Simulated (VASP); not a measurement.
# How the atoms sit in Ba₂ZrS₄

Ba₂ZrS₄ (space group I4/mmm, No. 139), a = 4.999 Å and c = 15.882 Å. This is the relaxed structure, by PBE in VASP.

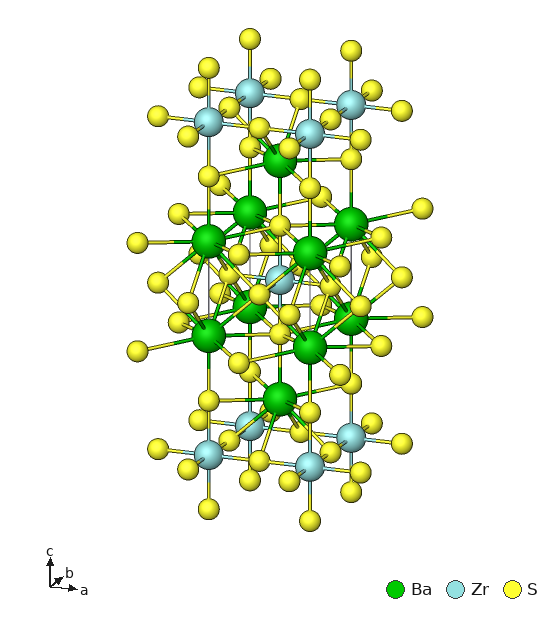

Atoms beyond the cell are drawn where they complete the neighbours of those inside.

Around each Ba lie nine S, one at 3.10 Å and eight at 3.36–3.55 Å. Each Zr has six S neighbours, 2.50–2.59 Å away, at the corners of an octahedron. The ZrS₆ octahedra share corners with one another. The bonds link all atoms into one three-dimensional net.

With 2 formula units in a cell of 396.8 Å³ the density is 4.14 g/cm³. The structure is taken as given: this run doesn't tell whether it is the form that the compound takes at room conditions.

The run (VASP, cell relaxation, PBE, Ba2ZrS4, 7 atoms, k-mesh 6×6×6, cutoff 450 eV) took 7.6 min on 8 MPI ranks of Intel Xeon Platinum 8259CL at 2.50GHz (Skylake/Cascade Lake), shared host.
